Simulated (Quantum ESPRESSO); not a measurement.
# Structure of TaS₂

TaS₂, trigonal, space group R3m (No. 160); a = 3.335 Å and c = 19.730 Å. Cell and atoms were relaxed with PBE in Quantum ESPRESSO.

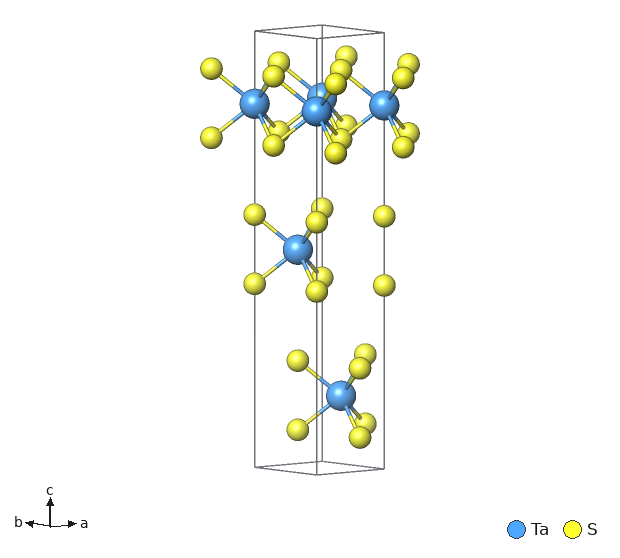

Thin lines mark the conventional cell. Atoms beyond the cell are drawn where they complete the neighbours of those inside.

Each Ta has six S neighbours, 2.48 Å away, at the corners of a trigonal prism. The TaS₆ trigonal prisms share edges with one another. Each S is bound to three Ta. The bonds drawn link the atoms into layers; none run from one layer to the next.

With 3 formula units in a cell of 190.1 Å³ the density is 6.42 g/cm³. TaS₂ normally takes another structure (P6₃/mmc).

The run (Quantum ESPRESSO's pw.x, cell relaxation, PBE, TaS2, 3 atoms, k-mesh 12×12×12, cutoff 612.3 eV) took 14 min on 4 MPI ranks of Intel Xeon Platinum 8488C (Sapphire Rapids), shared host.

[This study's Quantum ESPRESSO runs used version 7.5.]
